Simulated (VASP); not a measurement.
## C: geometry relaxation (part 1 of 3)

- system: C (4 atoms in the cell)
- method: Kohn-Sham DFT of a periodic cell, PBEsol, VASP PAW PBE potentials, recommended, no spin polarisation (VASP 6.6.1)

The structure derives from an entry of the Crystallography Open Database. It belongs to a series of runs on one base structure; here: relaxed again under DFT PBEsol, scalar-relativistic, plane waves, PAW.

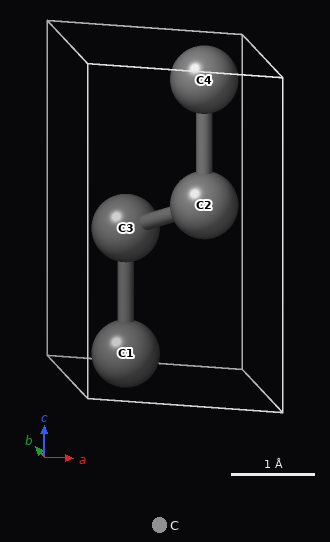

The input geometry (ball-and-stick view of the cell of the calculation, seen slightly off an axis; atoms are numbered from 1 in the order of the input).

### INCAR
```
ALGO = Normal ; EDIFF = 1E-6
EDIFFG = -0.005 ; ENCUT = 600
GGA = PS ; IBRION = 2
ISIF = 3 ; ISMEAR = 0
LASPH = T ; LCHARG = F
LREAL = F ; LWAVE = F
NELM = 80 ; NSW = 70
PREC = Accurate ; SIGMA = 0.02
```

### KPOINTS
```
k-points
0
Gamma
  12 12 6
```

### POSCAR
```
C
1.0
    2.5115635491      0.0000000000      0.0000000000
   -1.2557817746      2.1750778368      0.0000000000
    0.0000000000      0.0000000000      4.1803567916
C
4
Direct
    0.3333333333      0.6666666667      0.0627318024
    0.6666666667      0.3333333333      0.5627318024
    0.3333333333      0.6666666667      0.4372681976
    0.6666666667      0.3333333333      0.9372681976
```

Run as:
```bash
cat potpaw_PBE.64/C/POTCAR > POTCAR
mpirun -np 1 vasp_std > vasp.out
```

### OSZICAR
```
N       E                     dE             d eps       ncg     rms          rms(c)
DAV:   1     0.347881637347E+02    0.34788E+02   -0.95174E+03  1832   0.145E+03
DAV:   2    -0.370838427563E+02   -0.71872E+02   -0.66080E+02  2616   0.232E+02
DAV:   3    -0.396933101298E+02   -0.26095E+01   -0.25934E+01  2384   0.414E+01
DAV:   4    -0.397155209641E+02   -0.22211E-01   -0.22193E-01  2256   0.428E+00
DAV:   5    -0.397158832891E+02   -0.36233E-03   -0.36224E-03  2384   0.499E-01    0.778E+00
DAV:   6    -0.387468855457E+02    0.96900E+00   -0.63289E-01  2004   0.631E+00    0.459E+00
DAV:   7    -0.384079080821E+02    0.33898E+00   -0.73252E-01  2056   0.693E+00    0.926E-01
DAV:   8    -0.384083657085E+02   -0.45763E-03   -0.13267E-02  2292   0.101E+00    0.372E-02
DAV:   9    -0.384084143463E+02   -0.48638E-04   -0.14244E-04  2212   0.114E-01    0.249E-02
DAV:  10    -0.384084343535E+02   -0.20007E-04   -0.16544E-05  2272   0.415E-02    0.464E-03
DAV:  11    -0.384084337744E+02    0.57908E-06   -0.81415E-07  1732   0.750E-03
   1 F= -.38408434E+02 E0= -.38408434E+02  d E =-.384084E+02
       N       E                     dE             d eps       ncg     rms          rms(c)
DAV:   1    -0.384137862969E+02   -0.53519E-02   -0.56181E-01  1920   0.788E+00    0.677E-01
DAV:   2    -0.384072343721E+02    0.65519E-02   -0.10002E-02  2244   0.884E-01    0.387E-01
DAV:   3    -0.384045415881E+02    0.26928E-02   -0.51790E-03  1968   0.583E-01    0.538E-02
DAV:   4    -0.384045383083E+02    0.32798E-05   -0.49927E-05  2316   0.685E-02    0.419E-02
DAV:   5    -0.384045325018E+02    0.58065E-05   -0.23495E-06  1760   0.205E-02    0.171E-03
DAV:   6    -0.384045326101E+02   -0.10836E-06   -0.12824E-07  1300   0.379E-03
   2 F= -.38404533E+02 E0= -.38404533E+02  d E =0.390116E-02
       N       E                     dE             d eps       ncg     rms          rms(c)
DAV:   1    -0.384174833233E+02   -0.12951E-01   -0.17315E-01  1916   0.433E+00    0.376E-01
DAV:   2    -0.384154323574E+02    0.20510E-02   -0.28733E-03  2224   0.479E-01    0.215E-01
DAV:   3    -0.384145833216E+02    0.84904E-03   -0.16302E-03  1948   0.325E-01    0.295E-02
DAV:   4    -0.384145811867E+02    0.21349E-05   -0.15805E-05  2312   0.382E-02    0.230E-02
DAV:   5    -0.384145766274E+02    0.45593E-05   -0.74101E-07  1400   0.116E-02    0.937E-04
DAV:   6    -0.384145765546E+02    0.72774E-07   -0.51080E-08  1156   0.268E-03
   3 F= -.38414577E+02 E0= -.38414577E+02  d E =-.614278E-02
       N       E                     dE             d eps       ncg     rms          rms(c)
DAV:   1    -0.384145755058E+02    0.11216E-05   -0.43013E-05  1936   0.682E-02    0.573E-03
DAV:   2    -0.384145750472E+02    0.45857E-06   -0.69191E-07  1296   0.756E-03
   4 F= -.38414575E+02 E0= -.38414575E+02  d E =-.614127E-02
       N       E                     dE             d eps       ncg     rms          rms(c)
DAV:   1    -0.384145556083E+02    0.19897E-04   -0.29243E-03  1968   0.517E-01    0.676E-03
DAV:   2    -0.384145577196E+02   -0.21112E-05   -0.25000E-05  2264   0.442E-02    0.459E-03
DAV:   3    -0.384145574865E+02    0.23302E-06   -0.40449E-07  1400   0.650E-03
   5 F= -.38414557E+02 E0= -.38414557E+02  d E =0.175607E-04
       N       E                     dE             d eps       ncg     rms          rms(c)
DAV:   1    -0.384145795906E+02   -0.21871E-04   -0.13163E-03  1960   0.347E-01    0.455E-03
DAV:   2    -0.384145805716E+02   -0.98093E-06   -0.11305E-05  2256   0.298E-02    0.308E-03
DAV:   3    -0.384145804622E+02    0.10935E-06   -0.20358E-07  1268   0.461E-03
   6 F= -.38414580E+02 E0= -.38414580E+02  d E =-.541500E-05
       N       E                     dE             d eps       ncg     rms          rms(c)
DAV:   1    -0.384145830163E+02   -0.24448E-05   -0.11394E-04  1916   0.111E-01    0.935E-03
DAV:   2    -0.384145816610E+02    0.13553E-05   -0.20364E-06  2120   0.129E-02    0.535E-03
DAV:   3    -0.384145809601E+02    0.70095E-06   -0.10502E-06   996   0.884E-03
   7 F= -.38414581E+02 E0= -.38414581E+02  d E =-.497873E-06
```

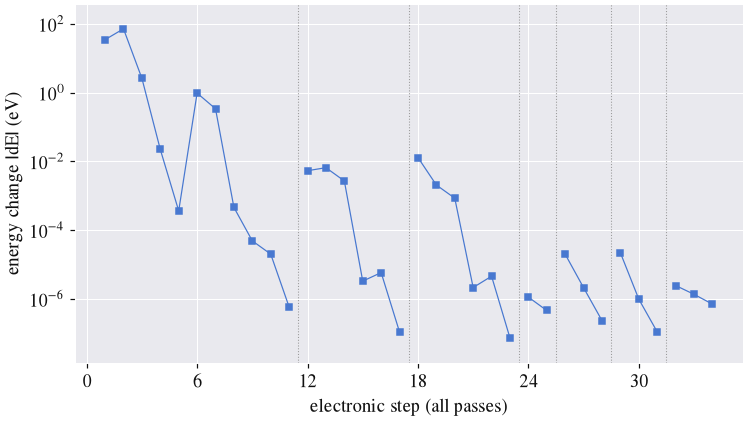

Convergence of the self-consistent field: energy change |dE| against the electronic step. Each stretch between dotted lines is the SCF of one geometry step of a relaxation. The 7 ionic steps take 2 to 11 electronic steps each. The density is held fixed in the first few steps, and dE rises again when its update begins.

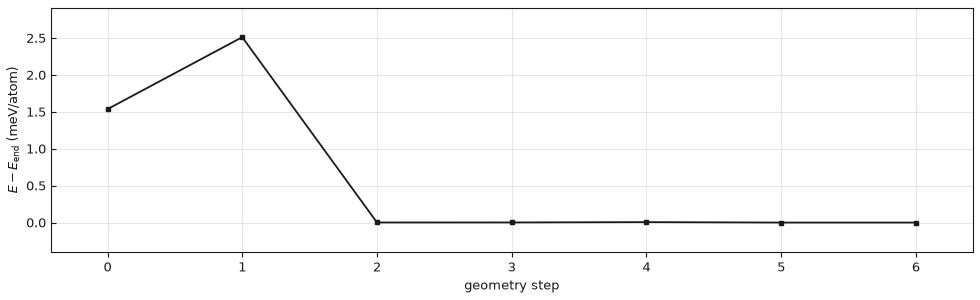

Progress of the relaxation, step by step (steps are counted from 0). The atoms keep their places relative to the cell (all moves are under 0.005 Å). After 6 geometry steps the energy has fallen by 1.5 meV per atom. Largest force component: 0.0073 eV/Å at the start, 0.0015 eV/Å at the end.

### Parts of OUTCAR
```
EDIFF = 1E-6
   EDIFFG = -0.005
   ENCUT = 600
   GGA = PS
   IBRION = 2
   ISIF = 3
   ISMEAR = 0
   LASPH = T
   LREAL = F
   NELM = 80
   NSW = 70
   PREC = Accurate

 ion  position               nearest neighbor table
   1  0.333  0.667  0.063-   4 1.54   4 1.54   4 1.54   3 1.57
   2  0.667  0.333  0.563-   3 1.54   3 1.54   3 1.54   4 1.57
   3  0.333  0.667  0.437-   2 1.54   2 1.54   2 1.54   1 1.57
   4  0.667  0.333  0.937-   1 1.54   1 1.54   1 1.54   2 1.57

  LATTYP: Found a hexagonal cell.
 ALAT       =     2.5115635491
 C/A-ratio  =     1.6644439648

  Lattice vectors:

 A1 = (   2.5115635491,   0.0000000000,   0.0000000000)
 A2 = (  -1.2557817746,   2.1750778368,   0.0000000000)
 A3 = (   0.0000000000,   0.0000000000,   4.1803567916)

Analysis of symmetry for initial positions (statically):
=====================================================================
 Subroutine PRICEL returns:
 Original cell was already a primitive cell.

 Routine SETGRP: Setting up the symmetry group for a
 hexagonal supercell.

 Subroutine GETGRP returns: Found 24 space group operations
 (whereof 12 operations were pure point group operations)
 out of a pool of 24 trial point group operations.

The static configuration has the point symmetry D_3d.
 The point group associated with its full space group is D_6h.

Analysis of symmetry for dynamics (positions and initial velocities):
=====================================================================
 Subroutine PRICEL returns:
 Original cell was already a primitive cell.

 Routine SETGRP: Setting up the symmetry group for a
 hexagonal supercell.

 Subroutine GETGRP returns: Found 24 space group operations
 (whereof 12 operations were pure point group operations)
 out of a pool of 24 trial point group operations.

The dynamic configuration has the point symmetry D_3d.
 The point group associated with its full space group is D_6h.

 Subroutine INISYM returns: Found 24 space group operations
 (whereof 12 operations are pure point group operations),
 and found     1 'primitive' translations

----------------------------------------------------------------------------------------

                                     Primitive cell

  volume of cell :      22.8366

  direct lattice vectors                    reciprocal lattice vectors
     2.511563549  0.000000000  0.000000000     0.398158351  0.229876831  0.000000000
    -1.255781775  2.175077837  0.000000000     0.000000000  0.459753662  0.000000000
     0.000000000  0.000000000  4.180356792     0.000000000  0.000000000  0.239214031

  length of vectors
     2.511563549  2.511563549  4.180356792     0.459753662  0.459753662  0.239214031

  position of ions in fractional coordinates (direct lattice)
     0.333333333  0.666666667  0.062731802
     0.666666667  0.333333333  0.562731802
     0.333333333  0.666666667  0.437268198
     0.666666667  0.333333333  0.937268198

  ion indices of the primitive-cell ions
   primitive index   ion index
                 1           1
                 2           2
                 3           3
                 4           4

----------------------------------------------------------------------------------------

 KPOINTS: k-points

Automatic generation of k-mesh.
 Grid dimensions read from file:
 generate k-points for:   12   12    6

 Generating k-lattice:

  Cartesian coordinates                     Fractional coordinates (reciprocal lattice)
     0.033179863  0.019156403  0.000000000     0.083333333 -0.000000000  0.000000000
     0.000000000  0.038312805  0.000000000     0.000000000  0.083333333  0.000000000
     0.000000000  0.000000000  0.039869005     0.000000000  0.000000000  0.166666667

  Length of vectors
     0.038312805  0.038312805  0.039869005

  Shift w.r.t. Gamma in fractional coordinates (k-lattice)
     0.000000000  0.000000000  0.000000000

 Subroutine IBZKPT returns following result:
 ===========================================

 Found     76 irreducible k-points:

 Following reciprocal coordinates:
            Coordinates               Weight
  0.000000  0.000000  0.000000      1.000000
  0.083333  0.000000  0.000000      6.000000
  0.166667 -0.000000  0.000000      6.000000
  0.250000 -0.000000  0.000000      6.000000
  0.333333 -0.000000  0.000000      6.000000
  0.416667 -0.000000  0.000000      6.000000
  0.500000 -0.000000  0.000000      3.000000
  0.083333  0.083333  0.000000      6.000000
  0.166667  0.083333  0.000000     12.000000
  0.250000  0.083333  0.000000     12.000000
  0.333333  0.083333  0.000000     12.000000
  0.416667  0.083333  0.000000     12.000000
  0.166667  0.166667  0.000000      6.000000
  0.250000  0.166667  0.000000     12.000000
  0.333333  0.166667  0.000000     12.000000
  0.416667  0.166667  0.000000      6.000000
  0.250000  0.250000  0.000000      6.000000
  0.333333  0.250000  0.000000     12.000000
  0.333333  0.333333  0.000000      2.000000
  0.000000  0.000000  0.166667      2.000000
  0.083333  0.000000  0.166667     12.000000
  0.166667 -0.000000  0.166667     12.000000
  0.250000 -0.000000  0.166667     12.000000
  0.333333 -0.000000  0.166667     12.000000
 [... further k-points ...]
   k-points           NKPTS =     76   k-points in BZ     NKDIM =     76   number of bands    NBANDS=     12
   number of dos      NEDOS =    301   number of ions     NIONS =      4
   total plane-waves  NPLWV =  14400
   dimension x,y,z NGX =    20 NGY =   20 NGZ =   36
   dimension x,y,z NGXF=    40 NGYF=   40 NGZF=   72
   ions per type =               4
   NGX,Y,Z   is equivalent  to a cutoff of  13.24, 13.24, 14.32 a.u.
   NGXF,Y,Z  is equivalent  to a cutoff of  26.48, 26.48, 28.63 a.u.
 SYSTEM =  unknown system
   PREC   = accura    normal or accurate (medium, high low for compatibility)
   ISTART =      0    job   : 0-new  1-cont  2-samecut
   ICHARG =      2    charge: 1-file 2-atom 10-const
   ISPIN  =      1    spin polarized calculation?
   LNONCOLLINEAR =      F non collinear calculations
   LSORBIT =      F    spin-orbit coupling
   LASPH  =      T    aspherical Exc in radial PAW
   ENCUT  =  600.0 eV  44.10 Ry    6.64 a.u.   5.02  5.02  8.35*2*pi/ulx,y,z
   NELM   =     80;   NELMIN=  2; NELMDL= -5     # of ELM steps
   EDIFF  = 0.1E-05   stopping-criterion for ELM
   LREAL  =      F    real-space projection
   EDIFFG = -.5E-02   stopping-criterion for IOM
   NSW    =     70    number of steps for IOM
   IBRION =      2    ionic relax: 0-MD 1-quasi-New 2-CG
   NFREE  =      1    steps in history (QN), initial steepest desc. (CG)
   ISIF   =      3    stress and relaxation
   ISYM   =      2    0-nonsym 1-usesym 2-fastsym
   POTIM  = 0.5000    time-step for ionic-motion
   TEBEG  =    0.0;   TEEND  =   0.0 temperature during run
   PSTRESS=    0.0 pullay stress
   NELECT =      16.0000    total number of electrons
   NUPDOWN=      -1.0000    fix difference up-down
   EMIN   =  10.00;   EMAX   =-10.00  energy-range for DOS
   EFERMI =   0.00;   METHOD = LEGACY
   ISMEAR =     0;   SIGMA  =   0.02  broadening in eV -4-tet -1-fermi 0-gaus
   EFERMI_NEDOS =   21; number of points for ismear=-14 and -15
   IALGO  =     38    algorithm
   IMIX   =      4    mixing-type and parameters
     AMIX     =   0.40;   BMIX     =  1.00
     AMIX_MAG =   1.60;   BMIX_MAG =  1.00
  volume/ion in A,a.u.               =       5.71        38.53
  Fermi-wavevector in a.u.,A,eV,Ry     =   1.454021  2.747702 28.765130  2.114177
  Thomas-Fermi vector in A             =   2.571220
   LORBIT       =      0    0 simple, 1 ext, 2 COOP (PROOUT), +10 PAW based schemes
   GGA     = PS    functional components
   LHFCALC =     F    Hartree Fock is set to
   AEXX    =    0.0000 exact exchange contribution
   IVDW    =     0    specifies the selected vdW correction
   LEPSILON=     F    determine dielectric tensor
   LRPA    =     F    only Hartree local field effects (RPA)
 conjugate gradient relaxation of ions
 non-spin polarized calculation
 Gauss-broadening in eV      SIGMA  =   0.02
```

The PBEsol cell relaxation behind this (4 atoms in its input) took 25 s of wall time on one MPI rank of Intel Xeon 6975P-C (Granite Rapids). The host was shared with other jobs.
